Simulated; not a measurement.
# KCdF3 (Pm-3m): following an unstable mode, part 3 of 3

Aim: this structure of KCdF3 (Pm-3m) is to be tested for unstable modes, and one is followed downhill.

DFT PBEsol, scalar-relativistic, plane waves, PAW; PAW set soft_1.

So far. Step 5 (Energy along the mode, all amplitudes (two of the runs …): The lowest of the steps tried is at 0.45 Å, 15.6 meV/atom below the parent; the bottom of the well need not coincide with a step. Step 7 (The new phase in its own primitive cell): The largest force component left is 0.51 meV/Å and the pressure is -0.004 GPa, within the tolerances set. The cell now holds 16.20 Å³/atom. The relaxed cell has a = 6.048, c = 8.860 Å (conventional setting).

### 8. Modes of the new phase, k-mesh 6×6×6

A relaxed structure may still be a saddle point, so its zone-centre modes are computed. The response to a homogeneous field gives the Born charges and the dielectric tensor.

input.yaml reads:

```yaml
crystal:
  lattice:
    - [-3.0237675935, 3.0237675935, 4.4300139934]
    - [3.0237675935, -3.0237675935, 4.4300139934]
    - [3.0237675935, 3.0237675935, -4.4300139934]
  atoms:
    - { symbol: K, position: [0.75, 0.25, 0.5] }
    - { symbol: K, position: [0.25, 0.75, 0.5] }
    - { symbol: Cd, position: [0.0, 0.0, 0.0] }
    - { symbol: Cd, position: [0.5, 0.5, 0.0] }
    - { symbol: F, position: [0.8167476307, 0.6832523693, 0.5] }
    - { symbol: F, position: [0.1832523693, 0.3167476307, 0.5] }
    - { symbol: F, position: [0.75, 0.75, 0.0] }
    - { symbol: F, position: [0.25, 0.25, 0.0] }
    - { symbol: F, position: [0.6832523693, 0.1832523693, 0.8665047386] }
    - { symbol: F, position: [0.3167476307, 0.8167476307, 0.1334952614] }
kpoints:
  mp_grid: { grid: [6, 6, 6] }
hamiltonian:
  xc: pbesol
  pseudopotentials: { kind: paw, paw: { folder: soft_1 }, xc_functional: pbe }
scf:
  occupations: { method: fixed }
output:
  eigenvalues: true
phonons:
  method: dfpt
  dielectric: true
  rigid_motions: translations
```

Started as:

```bash
dft run input.yaml --threads 4 --pin off --max-ram 10240MiB --backend cpu --events-out ev --progress --plain --runs-dir out
```

Numbers of over 12 decimals in the logs are rounded to 6 here.

Output:

```text
[...]
Crystal: 10 atoms, lattice volume = 162.017 Å³
Basis set: ecut = 420 eV, 3191 PW (Γ), exchange–correlation on 96×96×96 points (8 copies of the dense FFT grid, shifted against one another)
Bands: 60, of which v1, the nominal top of the filled ones, is band 50 counted from 1 (49 counted from 0)
Symmetry: 16 space group operations
k-points: 112 of 216 (irreducible under 1 space group operation, time reversal used)
[...]
SCF iter   1: F=—  HF=-24228.883925 eV  |F-HF|=—  |Δ(HF+E_count)|=         —  Δρ=2.12e-1  dr2=6.12e1  ethr=3.10e-3  ⟨swp⟩=4.6  Hψ=21715  notcnv=0  defer=856
[...]
SCF iter  13: F=-24210.453167 eV  HF=-24210.453167 eV  |F-HF|=0.00e0  |Δ(HF+E_count)|=  1.46e-11  Δρ=9.77e-8  dr2=1.88e-11  ethr=1.00e-12  ⟨swp⟩=14.3  Hψ=41659  notcnv=0
SCF 1 converged in 13 iterations: F = -24210.453167 eV  dr2 = 1.88e-11
[...]
NSCF: frozen V_eff on 4 k-points
DFPT response loops at Γ: preconditioner auto → Resta (q_TF=auto, 2.517 Å⁻¹)  ε∞=4.4 (no band partly filled); β = 1.00, the filter's whole step (`scf.mixing.beta` (0.50) is not read by the response loops at its default; to damp them type it under 1.00, their step now; it binds the ground state too); Broyden in place of MSR1
SCF converged after 13 iterations
Free energy (F): -24210.453167 eV
[...]
Internal energy: -24210.453167 eV  (E = F + TS)
E sigma→0 (E₀):  -24210.453167 eV
Fermi energy:    4.045489 eV
[...]
--- Band table (eV; the first three rows and the last of 112) ---
  k-point 0: bands = [... 46 lower, 2.7386, 2.7386, 4.0041, 4.0455, 7.2033, 12.0517, 12.1104, 12.1104, ... 6 higher]
  k-point 1: bands = [... 46 lower, 2.6589, 2.7399, 3.6678, 4.0311, 7.6615, 11.5912, 12.1781, 12.1813, ... 6 higher]
  k-point 2: bands = [... 46 lower, 2.7417, 2.9723, 3.0986, 4.0214, 8.7685, 11.1667, 12.0319, 12.4252, ... 6 higher]
  k-point 111: bands = [... 46 lower, 2.6053, 2.6053, 3.1344, 4.0071, 9.5941, 10.9113, 11.0277, 12.9727, ... 6 higher]
--- Phonons (Γ-DFPT): 8 representative perturbations + reference, on 112 of 216 k-points (Σ response iterations 30) ---
  k mesh reduced under 1 symmetry operation, with k and −k counted as one. Each operation leaves every solved perturbation unchanged. A smaller set is not considered because the run solves the response to a homogeneous field
  ASR residual: 1.009e-4 → 0.000e0 eV/Å²; symmetrization residual: 8.203e-6 eV/Å²
  ASR residual per site (eV/Å²): 1.01e-4 1.01e-4 1.70e-5 1.70e-5 5.50e-5 5.50e-5 2.61e-5 2.61e-5 5.50e-5 5.50e-5
  Γ frequencies (cm⁻¹): -52.03 -52.03 0.00 0.00 0.00 62.15 62.15 105.36 105.36 110.66 110.66 124.53 125.62 125.62 128.00 135.78 153.64 160.43 176.30 178.86 178.86 199.21 199.21 216.52 285.76 294.05 387.09 387.09 398.14 474.18
  ε∞ (high-frequency dielectric tensor):
        2.398703     0.000000    -0.000000
       -0.000000     2.398703    -0.000000
       -0.000000     0.000000     2.438503
  softest optical mode at Γ: -52.03 cm⁻¹; the repairs (sum rule, projections) moved no ω² at Γ by more than (2.09 cm⁻¹)²
  Born effective charges Z* (e; rows j = field, columns β = displacement):
    site 0:
         1.14847   -0.00000    0.00000
         0.00000    1.14847    0.00000
         0.00000   -0.00000    1.27517
    site 1:
         1.14847   -0.00000   -0.00000
         0.00000    1.14847   -0.00000
        -0.00000   -0.00000    1.27517
    site 2:
         2.33419   -0.11627    0.00000
         0.11627    2.33419   -0.00000
         0.00000    0.00000    2.33739
    site 3:
         2.33419    0.11627   -0.00000
        -0.11627    2.33419    0.00000
         0.00000    0.00000    2.33739
    site 4:
        -1.30491   -0.40119   -0.00000
        -0.40119   -1.30491   -0.00000
         0.00000   -0.00000   -0.91148
    site 5:
        -1.30491   -0.40119    0.00000
        -0.40119   -1.30491    0.00000
         0.00000    0.00000   -0.91148
    site 6:
        -0.87284   -0.00000    0.00000
         0.00000   -0.87284   -0.00000
        -0.00000    0.00000   -1.78960
    site 7:
        -0.87284   -0.00000    0.00000
         0.00000   -0.87284   -0.00000
         0.00000    0.00000   -1.78960
    site 8:
        -1.30491    0.40119    0.00000
         0.40119   -1.30491    0.00000
         0.00000    0.00000   -0.91148
    site 9:
        -1.30491    0.40119   -0.00000
         0.40119   -1.30491   -0.00000
        -0.00000   -0.00000   -0.91148
  Z* charge neutrality: 7.303e-5 e pre-enforcement
  k-mesh period / interband length: 36.3 Å / 1.11 Å = 32.82 at k = (0.0000, 0.0000, 0.0000), direct gap 3.158 eV — 14 or more, which is no proof of convergence
  optical modes at Γ without the LO–TO term, one row a degenerate level:
      ω (cm⁻¹)  modes    IR ((D/Å)²/amu)
        -52.03      2             0.0000
         62.15      2             6.2179
        105.36      2             0.0000
        110.66      2             0.3930
        124.53      1             0.2003
        125.62      2             4.8113
        128.00      1             0.0000
[...]
optical modes at Γ + LO–TO along q̂ = [1.0000, 0.0000, 0.0000]:
      ω (cm⁻¹)  modes    IR ((D/Å)²/amu)
[...]
optical modes at Γ + LO–TO along q̂ = [0.0000, 1.0000, 0.0000]:
      ω (cm⁻¹)  modes    IR ((D/Å)²/amu)
[...]
optical modes at Γ + LO–TO along q̂ = [0.0000, 0.0000, 1.0000]:
      ω (cm⁻¹)  modes    IR ((D/Å)²/amu)
[...]
135.78      1             0.0000
        160.43      1             0.0000
        176.30      1             0.0000
        178.86      2             0.0000
        199.21      2             3.6912
        216.52      1             0.0000
        234.39      1             3.8128
        285.76      1             0.0000
        294.05      1             0.0000
        387.09      2            14.2902
        461.80      1            12.1582
        474.18      1             0.0000
```

Run time: 9.1 min. Hardware: 4 threads of Arm Neoverse V1, shared host; peak memory 4 GiB.

This step gave:

```
sum-rule residual before enforcement                    : 1.01e-4 eV/Å²
miss of the charge sum rule                             : 7.30e-5 e
point group                                             : 4/mmm
highest optical mode at the zone centre (no LO-TO term) : 474.2 cm⁻¹
lowest optical zone-centre mode                         : -52.03 cm⁻¹
mean high-frequency dielectric constant                 : 2.412
largest Born charge (third of the trace)                : 2.335 e
top of the zone-centre spectrum with the field          : 474.2 cm⁻¹
```

Without the LO-TO term. Patterns of degenerate modes are one choice out of their space. Modes at Γ, with each element's share of the kinetic energy (negative means imaginary):

```tsv
mode	frequency (cm⁻¹)	symmetry	K %	Cd %	F %
1	-52.0	Eg	17	0	83
2	-52.0	Eg	17	0	83
3	0.0	acoustic	19	54	27
4	0.0	acoustic	19	54	27
5	0.0	acoustic	19	54	27
6	62.1	Eu	45	2	53
7	62.1	Eu	45	2	53
8	105.4	Eg	79	0	21
9	105.4	Eg	79	0	21
10	110.7	Eu	35	14	51
11	110.7	Eu	35	14	51
12	124.5	A2u	69	27	4
13	125.6	Eu	1	54	44
14	125.6	Eu	1	54	44
15	128.0	B2g	99	0	1
16	135.8	B1u	0	0	100
17	153.6	A2u	13	10	77
18	160.4	A1g	0	0	100
19	176.3	A1u	0	100	0
20	178.9	Eg	4	0	96
21	178.9	Eg	4	0	96
22	199.2	Eu	0	66	34
23	199.2	Eu	0	66	34
24	216.5	B2g	1	0	99
25	285.8	B1g	0	0	100
26	294.1	A2g	0	0	100
27	387.1	Eu	0	9	91
28	387.1	Eu	0	9	91
29	398.1	A2u	0	9	91
30	474.2	A2g	0	0	100
```

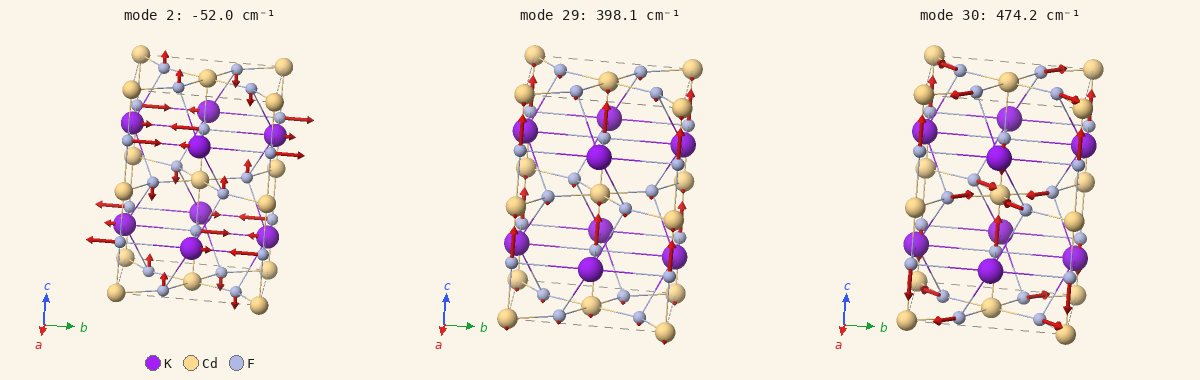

Displacement patterns of modes 2, 29 and 30 at Γ; arrows are exaggerated. Some periodic images of atoms are drawn too.

Optical modes at the zone centre, without and with the macroscopic field of the longitudinal modes; each column is sorted by frequency, so a row need not hold one and the same mode. Modes with and without the field, by row:

```tsv
rank among optical modes	no field (cm⁻¹)	q along (1, 0, 0) (cm⁻¹)	q along (0, 0, 1) (cm⁻¹)
1	-52	-52	-52
2	-52	-52	-52
3	62.1	62.1	62.1
4	62.1	92.1	62.1
5	105.4	105.4	105.4
6	105.4	105.4	105.4
7	110.7	110.7	110.7
8	110.7	112	110.7
9	124.5	124.5	125.2
10	125.6	125.6	125.6
11	125.6	128	125.6
12	128	135.8	128
13	135.8	153.6	135.8
14	153.6	160.4	160.4
15	160.4	162.4	176.3
16	176.3	176.3	178.9
17	178.9	178.9	178.9
18	178.9	178.9	199.2
19	199.2	199.2	199.2
20	199.2	216.5	216.5
21	216.5	232.7	234.4
22	285.8	285.8	285.8
23	294.1	294.1	294.1
24	387.1	387.1	387.1
25	387.1	398.1	387.1
26	398.1	447.8	461.8
27	474.2	474.2	474.2
```

Born charge (rows field, columns displacement) (e), principal values of the symmetric part by kind of site:

```tsv
atom	atoms with these values	low	middle	high	mean
K1	2	1.15	1.15	1.28	1.19
Cd3	2	2.33	2.33	2.34	2.34
F5	4	-1.71	-0.91	-0.90	-1.17
F7	2	-1.79	-0.87	-0.87	-1.18
```

In full for F5:

```
-1.30 -0.40  0.00
-0.40 -1.30  0.00
 0.00  0.00 -0.91
```

High-frequency dielectric tensor:

```
2.40 0.00 0.00
0.00 2.40 0.00
0.00 0.00 2.44
```

Transverse modes; imaginary modes are left out. Lines of the infrared spectrum (strongest = 100):

```tsv
position (cm⁻¹)	relative intensity
62	44
105	0.0
111	2.8
124	1.4
126	34
128	0.0
136	0.0
154	56
160	0.0
176	0.0
179	0.0
199	26
216	0.0
286	0.0
294	0.0
387	100
398	54
474	0.0
```

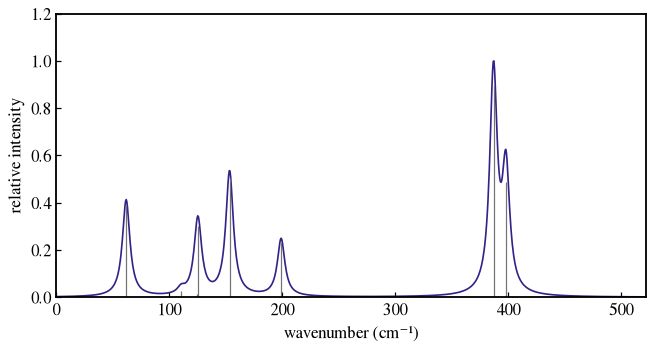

The infrared spectrum, broadened with Lorentzians of width 8 cm⁻¹; bars mark the lines.

Before it was imposed, the acoustic sum rule was missed by 1.0e-4 eV/Å² and the charge sum rule by 7.3e-5 e. Small misses are needed for a sound result but don't prove that mesh and cutoff are converged. The lowest optical mode is imaginary, 52.0i cm⁻¹, so the energy falls along it.

### 9. Results

| Item | Value |
| --- | --- |
| unstable mode of the parent | q = (-0.5, -0.5, -0.5), 98i cm⁻¹ |
| depth at the lowest point sampled | 15.6 meV/atom |
| largest atomic shift at that point | 0.45 Å |
| space group reached (within 0.01 Å) | I4/mcm |
| energy gained over the parent (first relaxation, on the mesh of the frozen mode) | 22.0 meV/atom |
| volume per atom, phase reached | 16.2 Å³ |
| gap on the k-mesh, phase reached | 3.16 eV |
| lowest optical zone-centre mode, phase reached | -52.0 cm⁻¹ |
| highest optical mode at the zone centre (no LO-TO term), phase reached | 474 cm⁻¹ |

What this shows: Along this mode the structure falls into I4/mcm, 22.0 meV/atom below the parent. At the parent's cell the well is 15.58 meV/atom deep on the steps tried, with its lowest point at a shift of 0.45 Å. Relaxing atoms and cell changes the gain by +6.39 meV/atom against the lowest step (energies at zero smearing). The new phase still has an imaginary mode at the zone centre of its cell, so it is a saddle point on the way to a lower structure. Of the 4 patterns followed to their end from this parent, this one ends 2.14 meV/atom above the lowest, Imma. Another end point lies within 1 meV/atom; how such a difference moves with mesh and cutoff was not tested. Each path keeps the symmetry of its pattern, so a lower phase may lie along a pattern not tried. The PAW files were made for PBE and serve the other functionals too.

[Logs are printed without paths, hosts, clocks, repeated set-up lines and the standing remarks that a program may print on its own settings, such as how far it seeks lower states.]

[Hosts, paths, dates, database ids (printed as entryN), source tags and the programs' standing remarks are cut or masked in the printed files.]
